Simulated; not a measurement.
# LaNb2N3: one candidate of a structure search, part 2 of 4

The task: take a trial cell of LaNb2N3 to zero force and stress.

DFT PBE, scalar-relativistic, plane waves, PAW. Earlier steps stand in the parts before.

## Step 3: A loose first relaxation

Input file input.yaml:

```yaml
crystal:
  lattice:
    - [2.6254002, -4.40911848, 0.0]
    - [2.6254002, 4.40911848, 0.0]
    - [0.0, 0.0, 4.07375146]
  atoms:
    - { symbol: La, position: [0.0, 0.0, 0.0] }
    - { symbol: Nb, position: [0.5, 0.0, 0.5] }
    - { symbol: Nb, position: [0.0, 0.5, 0.5] }
    - { symbol: "N", position: [0.66109169, 0.33890831, 0.0] }
    - { symbol: "N", position: [0.33890831, 0.66109169, 0.0] }
    - { symbol: "N", position: [0.5, 0.5, 0.5] }
basis:
  ecutwfc: 420
kpoints:
  mp_grid: { grid: [4, 4, 4] }
hamiltonian:
  xc: pbe
scf:
  occupations: { method: gaussian, width: 0.1 }
  lower_state_search: "off"
output:
  forces: true
  stress: true
  eigenvalues: true
relax:
  adjacent_minimum: "off"
  f_tol: 0.04
  max_steps: 70
  cell: { stress_tol: 0.4 }
```

Launch:

```bash
dft run input.yaml --threads 1 --pin off --max-ram 2560MiB --backend cpu --events-out ev --progress --plain --runs-dir out
```

Log:

```text
Warning: RAYON_NUM_THREADS=1 ignored (pool sized by the plan → 1); use --threads N
Engine: dft, x86_64-unknown-linux-gnu
Pseudopotentials: kind: paw
Pseudopotential: La, paw, valence charge 11, recommended cutoff 420 eV (normal), La.paw
Pseudopotential: Nb, paw, valence charge 13, recommended cutoff 420 eV (normal), Nb.paw
Pseudopotential: N, paw, valence charge 5, recommended cutoff 420 eV (normal), N.paw
Functional definition: PBE
  parameter kappa = 0.804
  parameter beta = 0.06672455060314922
  exchange = pbe_x(kappa = kappa, mu = beta*pi^2/3)
  correlation = pbe_c(beta = beta)
Crystal: 6 atoms, lattice volume = 94.313 Å³
Basis set: ecut = 420 eV, 1831 PW (Γ), exchange–correlation on 72×72×60 points (8 copies of the dense FFT grid, shifted against one another)
Bands: 32, of which v1, the nominal top of the filled ones, is band 26 counted from 1 (25 counted from 0)
Symmetry: 8 space group operations
Space group: Cmmm (ITA 65), of the structure as read, at distance tolerance 4.6e-5 Å
k-points: 21 of 64
Non-local potential: La, projectors of the file, l = 0: 3, l = 1: 2, l = 2: 2, l = 3: 3
Non-local potential: Nb, projectors of the file, l = 0: 3, l = 1: 2, l = 2: 2, l = 3: 1
Non-local potential: N, projectors of the file, l = 0: 2, l = 1: 2, l = 2: 1
PAW form: soft (Blöchl's): semilocal exchange-correlation on the pseudo side does not see the compensation charge
PAW one-centre angular grid: La, 590 points (default); XC on 64 Gauss nodes
PAW one-centre angular grid: Nb, 590 points (default); XC on 64 Gauss nodes
PAW one-centre angular grid: N, 110 points (default); XC on 64 Gauss nodes
Initial density: superposition of atomic densities (neutral atoms: chi_scale 0, normalization atom), corrected by the library's trained network
Initial wavefunctions: pseudopotential atomic-orbital guess
Functional: x = pbe(κ = 0.804, μ = 0.2195149727645171), c = pbe(β = 0.06672455060314922)
SCF iter   1: F=—  HF=-16503.255429 eV  |F-HF|=—  |Δ(HF+E_count)|=         —  Δρ=8.87e-3  dr2=5.93e-2  ethr=1.77e-3  ⟨swp⟩=4.8  Hψ=2592  notcnv=0
preconditioner: auto → Kerker (q_TF=auto, 2.471 Å⁻¹)  [metal: Δε(μ)=0.008 eV  Ē_g=8.022 eV  σ=0.100 eV  W_gap=0.05  n_scr=26 (ndim 8)  ℏωp=22.3 eV  f_vac=0.000  D(μ)=6.17/eV (n_scr^D=70)]
SCF iter   2: F=—  HF=-16503.250232 eV  |F-HF|=—  |Δ(HF+E_count)|=   5.20e-3  Δρ=4.58e-3  dr2=1.35e-2  ethr=1.14e-4  ⟨swp⟩=2.0  Hψ=909  notcnv=0  defer=8
SCF iter   3: F=—  HF=-16503.249283 eV  |F-HF|=—  |Δ(HF+E_count)|=   9.49e-4  Δρ=6.85e-4  dr2=3.67e-4  ethr=2.59e-5  ⟨swp⟩=2.2  Hψ=1048  notcnv=0  defer=8
SCF iter   4: F=—  HF=-16503.249327 eV  |F-HF|=—  |Δ(HF+E_count)|=   4.35e-5  Δρ=1.78e-4  dr2=3.34e-5  ethr=7.06e-7  ⟨swp⟩=2.1  Hψ=1178  notcnv=0  defer=8
SCF iter   5: F=—  HF=-16503.249356 eV  |F-HF|=—  |Δ(HF+E_count)|=   3.00e-5  Δρ=5.94e-5  dr2=5.29e-6  ethr=6.42e-8  ⟨swp⟩=2.0  Hψ=948  notcnv=0  defer=14
SCF iter   6: F=—  HF=-16503.249356 eV  |F-HF|=—  |Δ(HF+E_count)|=   3.27e-8  Δρ=1.74e-5  dr2=3.72e-7  ethr=1.02e-8  ⟨swp⟩=2.3  Hψ=961  notcnv=0  defer=14
SCF iter   7: F=-16503.249356 eV  HF=-16503.249356 eV  |F-HF|=1.62e-8  |Δ(HF+E_count)|=   2.58e-8  Δρ=4.76e-6  dr2=3.46e-8  ethr=1.92e-10  ⟨swp⟩=10.9  Hψ=3049  notcnv=0
SCF 1 converged in 7 iterations: F = -16503.249356 eV  dr2 = 3.46e-8
relax step   1: F+E_penalty+E_count = -16503.24935639 eV  Δ(F+E_penalty+E_count) = +0.000e0 eV  max|allowed force component| = 2.629e0 eV/Å  Δτ_max = 0.0000 Å  P = -20.483 GPa  Ω = 94.313 Å³  (7 SCF iters, dr2 threshold 1.00e-7 eV, accepted)
Crystal: 6 atoms, lattice volume = 84.016 Å³
Basis set: ecut = 420 eV, 1667 PW (Γ), exchange–correlation on 72×72×60 points (8 copies of the dense FFT grid, shifted against one another)
Initial density: handed on by an earlier stage of this run
Initial wavefunctions: those handed on with the density
iter 1 solved again at ethr=2.17e-3 eV; its pass at ethr=3.10e-3 eV (dr2=1.13e0 eV) is discarded
SCF iter   1: F=—  HF=-16505.203898 eV  |F-HF|=—  |Δ(HF+E_count)|=         —  Δρ=3.12e-2  dr2=1.14e0  ethr=2.17e-3  ⟨swp⟩=1.0  Hψ=4172  notcnv=0
preconditioner: auto → Kerker (q_TF=auto, 2.519 Å⁻¹)  [metal: Δε(μ)=0.054 eV  Ē_g=8.541 eV  σ=0.100 eV  W_gap=0.29  n_scr=22 (ndim 8)  ℏωp=23.6 eV  f_vac=0.000  D(μ)=3.41/eV (n_scr^D=26)]
SCF iter   2: F=—  HF=-16505.103464 eV  |F-HF|=—  |Δ(HF+E_count)|=   1.00e-1  Δρ=9.51e-3  dr2=1.03e-1  ethr=2.17e-3  ⟨swp⟩=2.2  Hψ=851  notcnv=0  defer=1
SCF iter   3: F=—  HF=-16505.094519 eV  |F-HF|=—  |Δ(HF+E_count)|=   8.94e-3  Δρ=3.13e-3  dr2=6.83e-3  ethr=1.99e-4  ⟨swp⟩=2.7  Hψ=886  notcnv=0  defer=1
SCF iter   4: F=—  HF=-16505.094131 eV  |F-HF|=—  |Δ(HF+E_count)|=   3.88e-4  Δρ=5.32e-4  dr2=3.26e-4  ethr=1.31e-5  ⟨swp⟩=2.5  Hψ=1144  notcnv=0  defer=2
SCF iter   5: F=—  HF=-16505.094111 eV  |F-HF|=—  |Δ(HF+E_count)|=   2.05e-5  Δρ=2.18e-4  dr2=4.66e-5  ethr=6.28e-7  ⟨swp⟩=2.1  Hψ=1118  notcnv=0  defer=2
SCF iter   6: F=—  HF=-16505.094110 eV  |F-HF|=—  |Δ(HF+E_count)|=   3.05e-7  Δρ=5.45e-5  dr2=4.72e-6  ethr=8.96e-8  ⟨swp⟩=2.0  Hψ=1036  notcnv=0  defer=2
SCF iter   7: F=-16505.094110 eV  HF=-16505.094110 eV  |F-HF|=5.35e-8  |Δ(HF+E_count)|=   4.09e-8  Δρ=1.34e-5  dr2=1.73e-7  ethr=1.15e-9  ⟨swp⟩=8.7  Hψ=3303  notcnv=0
SCF 2 converged in 7 iterations: F = -16505.094110 eV  dr2 = 1.73e-7
relax step   2: F+E_penalty+E_count = -16505.09411019 eV  Δ(F+E_penalty+E_count) = -1.845e0 eV  max|allowed force component| = 1.578e0 eV/Å  Δτ_max = 0.1970 Å  P = -7.492 GPa  Ω = 84.016 Å³  energy of the carried Pulay correction = +1.994e-2 eV  (7 SCF iters, dr2 threshold 6.00e-7 eV, accepted)
Crystal: 6 atoms, lattice volume = 80.046 Å³
Basis set: ecut = 420 eV, 1575 PW (Γ), exchange–correlation on 72×72×60 points (8 copies of the dense FFT grid, shifted against one another)
iter 1 solved again at ethr=1.88e-3 eV; its pass at ethr=3.10e-3 eV (dr2=9.80e-1 eV) is discarded
SCF iter   1: F=—  HF=-16505.845578 eV  |F-HF|=—  |Δ(HF+E_count)|=         —  Δρ=3.13e-2  dr2=9.92e-1  ethr=1.88e-3  ⟨swp⟩=1.0  Hψ=4292  notcnv=0
preconditioner: auto → Kerker (q_TF=auto, 2.539 Å⁻¹)  [metal: Δε(μ)=0.035 eV  Ē_g=8.792 eV  σ=0.100 eV  W_gap=0.19  n_scr=24 (ndim 8)  ℏωp=24.2 eV  f_vac=0.000  D(μ)=2.93/eV (n_scr^D=26)]
SCF iter   2: F=—  HF=-16505.753183 eV  |F-HF|=—  |Δ(HF+E_count)|=   9.24e-2  Δρ=1.00e-2  dr2=1.06e-1  ethr=1.88e-3  ⟨swp⟩=1.7  Hψ=697  notcnv=0
SCF iter   3: F=—  HF=-16505.741840 eV  |F-HF|=—  |Δ(HF+E_count)|=   1.13e-2  Δρ=2.92e-3  dr2=6.72e-3  ethr=2.04e-4  ⟨swp⟩=2.6  Hψ=893  notcnv=0
SCF iter   4: F=—  HF=-16505.741328 eV  |F-HF|=—  |Δ(HF+E_count)|=   5.13e-4  Δρ=5.66e-4  dr2=3.84e-4  ethr=1.29e-5  ⟨swp⟩=2.0  Hψ=1209  notcnv=0
SCF iter   5: F=—  HF=-16505.741322 eV  |F-HF|=—  |Δ(HF+E_count)|=   5.64e-6  Δρ=2.15e-4  dr2=4.97e-5  ethr=7.39e-7  ⟨swp⟩=2.0  Hψ=1014  notcnv=0
SCF iter   6: F=—  HF=-16505.741324 eV  |F-HF|=—  |Δ(HF+E_count)|=   2.30e-6  Δρ=6.23e-5  dr2=4.41e-6  ethr=9.55e-8  ⟨swp⟩=2.3  Hψ=1001  notcnv=0
SCF iter   7: F=-16505.741325 eV  HF=-16505.741325 eV  |F-HF|=3.12e-8  |Δ(HF+E_count)|=   1.02e-6  Δρ=1.85e-5  dr2=4.21e-7  ethr=1.15e-9  ⟨swp⟩=8.7  Hψ=3673  notcnv=0
SCF 3 converged in 7 iterations: F = -16505.741325 eV  dr2 = 4.21e-7
relax step   3: F+E_penalty+E_count = -16505.74132523 eV  Δ(F+E_penalty+E_count) = -6.472e-1 eV  max|allowed force component| = 3.569e-1 eV/Å  Δτ_max = 0.1962 Å  P = +3.894 GPa  Ω = 80.046 Å³  energy of the carried Pulay correction = +2.825e-2 eV  (7 SCF iters, dr2 threshold 6.00e-7 eV, accepted)
[... from here on, the SCF cycles and remarks between the steps are left out ...]
relax step   4: F+E_penalty+E_count = -16506.23177066 eV  Δ(F+E_penalty+E_count) = -4.904e-1 eV  max|allowed force component| = 4.136e-1 eV/Å  Δτ_max = 0.1272 Å  P = +4.406 GPa  Ω = 81.806 Å³  energy of the carried Pulay correction = +2.452e-2 eV  (7 SCF iters, dr2 threshold 6.00e-7 eV, accepted)
relax step   5: F+E_penalty+E_count = -16506.69104762 eV  Δ(F+E_penalty+E_count) = -4.593e-1 eV  max|allowed force component| = 6.057e-1 eV/Å  Δτ_max = 0.1336 Å  P = +2.891 GPa  Ω = 84.743 Å³  energy of the carried Pulay correction = +1.845e-2 eV  (7 SCF iters, dr2 threshold 6.00e-7 eV, accepted)
relax step   6: F+E_penalty+E_count = -16507.13584402 eV  Δ(F+E_penalty+E_count) = -4.448e-1 eV  max|allowed force component| = 2.286e-1 eV/Å  Δτ_max = 0.1948 Å  P = +1.389 GPa  Ω = 88.253 Å³  energy of the carried Pulay correction = +1.146e-2 eV  (8 SCF iters, dr2 threshold 6.00e-7 eV, accepted)
relax step   7: F+E_penalty+E_count = -16507.21655857 eV  Δ(F+E_penalty+E_count) = -8.071e-2 eV  max|allowed force component| = 3.055e-1 eV/Å  Δτ_max = 0.1144 Å  P = +1.173 GPa  Ω = 90.374 Å³  energy of the carried Pulay correction = +7.364e-3 eV  (6 SCF iters, dr2 threshold 6.00e-7 eV, accepted)
relax step   8: F+E_penalty+E_count = -16507.23644796 eV  Δ(F+E_penalty+E_count) = -1.989e-2 eV  max|allowed force component| = 1.374e-1 eV/Å  Δτ_max = 0.0271 Å  P = -0.328 GPa  Ω = 90.929 Å³  energy of the carried Pulay correction = +6.307e-3 eV  (6 SCF iters, dr2 threshold 6.00e-7 eV, accepted)
relax step   9: F+E_penalty+E_count = -16507.25818513 eV  Δ(F+E_penalty+E_count) = -2.174e-2 eV  max|allowed force component| = 7.046e-2 eV/Å  Δτ_max = 0.0357 Å  P = +2.377 GPa  Ω = 89.410 Å³  energy of the carried Pulay correction = +9.213e-3 eV  (7 SCF iters, dr2 threshold 6.00e-7 eV, accepted)
relax step  10: F+E_penalty+E_count = -16507.17241444 eV  Δ(F+E_penalty+E_count) = +8.577e-2 eV  max|allowed force component| = 3.109e-1 eV/Å  Δτ_max = 0.0913 Å  P = +7.507 GPa  Ω = 86.977 Å³  energy of the carried Pulay correction = +1.397e-2 eV  (8 SCF iters, dr2 threshold 6.00e-7 eV, rejected (line search))
relax step  11: F+E_penalty+E_count = -16507.29082942 eV  Δ(F+E_penalty+E_count) = -3.264e-2 eV  max|allowed force component| = 4.906e-2 eV/Å  Δτ_max = 0.0257 Å  P = -1.338 GPa  Ω = 91.166 Å³  energy of the carried Pulay correction = +5.857e-3 eV  (10 SCF iters, accepted)
relax step  12: F+E_penalty+E_count = -16507.29620030 eV  Δ(F+E_penalty+E_count) = -5.371e-3 eV  max|allowed force component| = 1.142e-1 eV/Å  Δτ_max = 0.0060 Å  P = +0.698 GPa  Ω = 90.166 Å³  energy of the carried Pulay correction = +7.761e-3 eV  (7 SCF iters, dr2 threshold 6.00e-7 eV, accepted)
relax step  13: F+E_penalty+E_count = -16507.29841166 eV  Δ(F+E_penalty+E_count) = -2.211e-3 eV  max|allowed force component| = 2.546e-2 eV/Å  Δτ_max = 0.0114 Å  P = +0.046 GPa  Ω = 90.503 Å³  energy of the carried Pulay correction = +7.117e-3 eV  (6 SCF iters, dr2 threshold 6.00e-7 eV, accepted)
relax step  14: F+E_penalty+E_count = -16507.39265807 eV  Δ(F+E_penalty+E_count) = -9.425e-2 eV  max|allowed force component| = 4.135e-2 eV/Å  Δτ_max = 0.0000 Å  P = +1.113 GPa  Ω = 90.503 Å³  stress off target by 2.52e0 GPa  SCF on the basis re-selected at this cell (its energy is not comparable with the rows above)  (6 SCF iters)
relax step  15: F+E_penalty+E_count = -16507.40346358 eV  Δ(F+E_penalty+E_count) = -1.081e-2 eV  max|allowed force component| = 3.190e-2 eV/Å  Δτ_max = 0.0207 Å  P = +0.779 GPa  Ω = 91.305 Å³  energy of the carried Pulay correction = -1.543e-3 eV  (6 SCF iters, dr2 threshold 6.00e-7 eV, accepted)
relax step  16: F+E_penalty+E_count = -16507.40557434 eV  Δ(F+E_penalty+E_count) = -2.111e-3 eV  max|allowed force component| = 1.295e-2 eV/Å  Δτ_max = 0.0025 Å  P = -0.050 GPa  Ω = 91.901 Å³  energy of the carried Pulay correction = -2.670e-3 eV  (6 SCF iters, dr2 threshold 6.00e-7 eV, accepted)
iter 1 solved again at ethr=6.28e-8 eV; its pass at ethr=3.10e-3 eV (dr2=3.26e-5 eV) is discarded
SCF iter   1: F=—  HF=-16507.408714 eV  |F-HF|=—  |Δ(HF+E_count)|=         —  Δρ=1.13e-4  dr2=2.01e-6  ethr=6.28e-8  ⟨swp⟩=4.3  Hψ=5016  notcnv=0
preconditioner: auto → Kerker (q_TF=auto, 2.481 Å⁻¹)  [metal: Δε(μ)=0.093 eV  Ē_g=8.802 eV  σ=0.100 eV  W_gap=0.48  n_scr=28 (ndim 8)  ℏωp=22.6 eV  f_vac=0.000  D(μ)=3.05/eV (n_scr^D=28)]
SCF iter   2: F=—  HF=-16507.408731 eV  |F-HF|=—  |Δ(HF+E_count)|=   1.71e-5  Δρ=5.77e-5  dr2=3.45e-7  ethr=3.87e-9  ⟨swp⟩=2.0  Hψ=976  notcnv=0
SCF iter   3: F=—  HF=-16507.408734 eV  |F-HF|=—  |Δ(HF+E_count)|=   2.55e-6  Δρ=9.65e-6  dr2=1.96e-8  ethr=6.63e-10  ⟨swp⟩=2.0  Hψ=1039  notcnv=0
iter 4 did not close the SCF: its close was put off for the readings that it lacked (scf_convergence_deferred on its scf_iter line)
SCF iter   4: F=-16507.408734 eV  HF=-16507.408734 eV  |F-HF|=2.98e-10  |Δ(HF+E_count)|=   6.54e-8  Δρ=1.26e-6  dr2=3.03e-9  ethr=3.78e-11  ⟨swp⟩=2.0  Hψ=1203  notcnv=0
iter 5 did not close the SCF: its close was put off for the readings that it lacked (scf_convergence_deferred on its scf_iter line)
SCF iter   5: F=-16507.408734 eV  HF=-16507.408734 eV  |F-HF|=6.91e-11  |Δ(HF+E_count)|=  4.40e-10  Δρ=4.84e-7  dr2=4.35e-10  ethr=5.83e-12  ⟨swp⟩=2.0  Hψ=903  notcnv=0
SCF iter   6: F=-16507.408734 eV  HF=-16507.408734 eV  |F-HF|=0.00e0  |Δ(HF+E_count)|=  4.37e-11  Δρ=1.03e-7  dr2=1.53e-11  ethr=1.00e-12  ⟨swp⟩=3.1  Hψ=2366  notcnv=0
SCF 17 converged in 6 iterations: F = -16507.408734 eV  dr2 = 1.53e-11
relax step  17: F+E_penalty+E_count = -16507.40873360 eV  Δ(F+E_penalty+E_count) = -3.159e-3 eV  max|allowed force component| = 1.288e-2 eV/Å  Δτ_max = 0.0000 Å  P = +0.002 GPa  Ω = 91.901 Å³  stress off target by 4.26e-2 GPa  SCF on the basis re-selected at this cell (its energy is not comparable with the rows above)  (6 SCF iters)
basis re-selected at this cell: Δ(F+E_penalty+E_count) = -3.159e-3 eV, ΔP = +0.052 GPa vs the last step (what re-selecting the basis moved, of the pressure what is left beyond the Pulay correction that the steps carried, after the strain that the cell walked since its last selection, with what the two solves' SCF thresholds leave and, on support functions, any second-order correction that the steps lacked; it is no measure of the basis error at this ecutwfc). This SCF's stress stands 4.26e-2 GPa from its target on what of the cell is left free (relax.cell.stress_tol is 4.00e-1 GPa) and its largest allowed force component is 1.29e-2 eV/Å (relax.f_tol is 4.00e-2 eV/Å): within both
SCF converged after 6 iterations
Free energy (F): -16507.408734 eV
Harris-Foulkes:  -16507.408734 eV  (|F-HF|=0.00e0)
Internal energy: -16507.393469 eV  (E = F + TS)
E sigma→0 (E₀):  -16507.401101 eV
Entropy (-TS):   -0.015264 eV (-2.544 meV/atom)
Fermi energy:    13.462566 eV
--- Per-component energies (eV) ---
  E_band       = -219.075473
  E_kinetic    = 1367.613451
  E_local      = -2988.549153  (includes V_loc(G=0)·N_el)
  E_nonlocal   = 470.673725
  E_hartree    = 1032.525106
  E_xc         = -669.621739
  E_vxc        = -801.250106  (∫ρ·V_xc dr)
  E_paw        = -11942.604786  (= ΣΔE_a)
  E_vpaw       = -332.613964  (= ΣTr[D̂ρ^β])
  E_aug_tail   = 0.000290  (compensation charges beyond the density's cutoff)
  E_ewald      = -3777.430364
  E_smearing   = -0.015264  (= −TS)
  E_closure    = 0.000000  (closes the sum)
  Σ components = -16507.408734   (vs F -16507.408734, Δ=0.00e0)
--- Forces (eV/Å), atoms counted from 1 ---
  atom   1  La    -0.00000000     0.00000000     0.00000000
  atom   2  Nb    -0.00000000     0.00000000     0.00000000
  atom   3  Nb    -0.00000000     0.00000000     0.00000000
  atom   4  N      0.00000000     0.01287933     0.00000000
  atom   5  N     -0.00000000    -0.01287933     0.00000000
  atom   6  N      0.00000000    -0.00000000     0.00000000
  max |Σ_I F_I| component: 6.94e-18 eV/Å
--- Stress (GPa, compression-positive) ---
        0.000379       0.000000       0.000000
        0.000000       0.042577      -0.000000
        0.000000      -0.000000      -0.036320
  P = ⅓ Tr σ = 0.0022 GPa (0.022 kbar)
--- Band table (eV; the first three rows and the last of 21) ---
  k-point 0: bands = ["-42.2183", "-42.0590", "-19.1100", "-18.7518", "-18.2522", "-18.2043", "-18.0973", "-17.9918", "-17.7424", "-3.2658", "-2.5495", "-2.4430", "-1.1441", "0.4919", "1.1082", "5.9136", "6.4890", "7.9805", "9.9504", "10.0395", "10.8444", "11.6748", "12.1104", "12.2202", "12.5401", "12.5600", "13.7499", "13.9287", "13.9729", "14.7682", "15.5832", "15.6038"]
  k-point 1: bands = ["-42.1973", "-42.0394", "-19.0381", "-18.6558", "-18.4033", "-18.2382", "-18.2246", "-18.0766", "-17.7084", "-3.3567", "-2.6975", "-2.2498", "-1.6257", "-0.3824", "1.3700", "7.4312", "7.8602", "8.3264", "8.7140", "9.3217", "9.6010", "11.6592", "12.0600", "12.3154", "12.6312", "13.0666", "13.5513", "13.5634", "13.9378", "14.4262", "15.6229", "15.7238"]
  k-point 2: bands = ["-42.1762", "-42.0197", "-18.9644", "-18.8525", "-18.4749", "-18.2782", "-18.1967", "-18.0559", "-17.6741", "-3.9395", "-3.5565", "-2.0439", "-0.8432", "-0.5234", "1.6249", "6.1899", "8.4455", "8.7627", "9.4594", "9.8914", "9.9032", "11.0636", "11.6801", "11.7681", "11.8740", "12.7129", "13.8044", "13.8720", "14.3116", "14.8698", "15.7747", "15.7777"]
  k-point 20: bands = ["-42.1762", "-42.0197", "-18.9648", "-18.7981", "-18.4752", "-18.3413", "-18.1993", "-18.0550", "-17.6740", "-3.8879", "-2.9983", "-2.1936", "-2.0274", "0.4236", "1.6993", "5.9745", "7.5626", "8.3427", "9.6612", "10.3337", "10.3372", "10.4068", "10.7856", "11.1564", "11.7162", "12.0553", "14.6641", "14.9920", "15.8373", "15.8944", "15.9698", "16.0143"]
--- Relaxed structure (15 steps of the walk, 14 accepted, 2 SCFs on fresh bases) ---
  F+E_penalty+E_count = -16507.40873360 eV   max|allowed force component| = 1.288e-2 eV/Å   (the final SCF, on the basis selected at the relaxed cell)
  cell:  # Å, volume = 91.9007 Å³
    - [2.774124557598436, -5.256164025256266, -1.7020255680555346e-33]
    - [2.774124557598436, 5.256164025256266, 1.0324796943010104e-32]
    - [6.334309047095196e-33, 5.5560182818691816e-33, 3.1513288490180607]
  atoms:
    - { symbol: La, position: [-3.278666479943043e-19, 3.278666479943031e-19, -9.191499273726663e-34] }
    - { symbol: Nb, position: [0.5, -8.351005869318936e-34, 0.5] }
    - { symbol: Nb, position: [-3.065765287811115e-34, 0.5, 0.5] }
    - { symbol: N, position: [0.7617242990536295, 0.23827570094637052, -4.759320873567134e-34] }
    - { symbol: N, position: [0.23827570094637057, 0.7617242990536295, 1.3275374626519484e-34] }
    - { symbol: N, position: [0.5, 0.5, 0.5] }
```

It took 45 s on 1 thread of Intel Xeon 6975P-C (Granite Rapids), shared host; peak memory 0.43 GiB.

Relaxation path:

```csv
step,E - E(step 1) (eV/cell),largest force component (eV/Å),pressure (GPa),volume (Å³)
1,0.0000,2.6289,-20.48,94.31
2,-1.8448,1.5783,-7.49,84.02
3,-2.4920,0.3569,3.89,80.05
4,-2.9824,0.4136,4.41,81.81
5,-3.4417,0.6057,2.89,84.74
6,-3.8865,0.2286,1.39,88.25
7,-3.9672,0.3055,1.17,90.37
8,-3.9871,0.1374,-0.33,90.93
9,-4.0088,0.0705,2.38,89.41
10,-3.9231,0.3109,7.51,86.98
11,-4.0415,0.0491,-1.34,91.17
12,-4.0468,0.1142,0.70,90.17
13,-4.0491,0.0255,0.05,90.50
14,-4.1433,0.0413,1.11,90.50
15,-4.1541,0.0319,0.78,91.31
16,-4.1562,0.0130,-0.05,91.90
17,-4.1594,0.0129,0.00,91.90
```

Step 1 is the start. Steps 14, 17 each repeat the geometry before them on a plane-wave basis chosen anew, so the energy can jump there without any move. Step 10 was tried and not accepted.

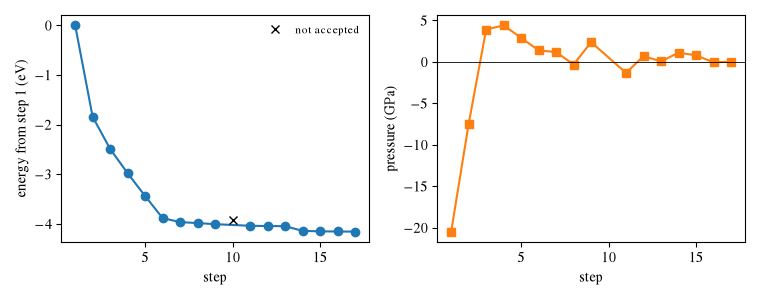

Energy and pressure along the relaxation.

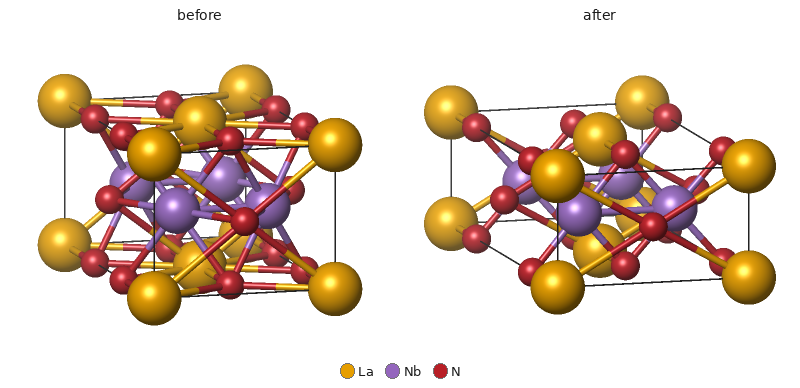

Before and after, at one scale.

Lengths and angles in the start's conventional setting:

|  | before | after | change |
| --- | --- | --- | --- |
| a (Å) | 5.251 | 5.548 | +5.7 % |
| b (Å) | 8.818 | 10.512 | +19.2 % |
| c (Å) | 4.074 | 3.151 | -22.6 % |
| volume (Å³/atom) | 15.72 | 15.32 | -2.6 % |
| shortest distance (Å) | 2.483 | 2.103 | -15.3 % |
| space group (0.01 Å) | Cmmm | Cmmm | same |

The run keeps the 8 symmetry operations of the start, so it could not have lowered the symmetry.

(Part 2 of 4 ends here.)
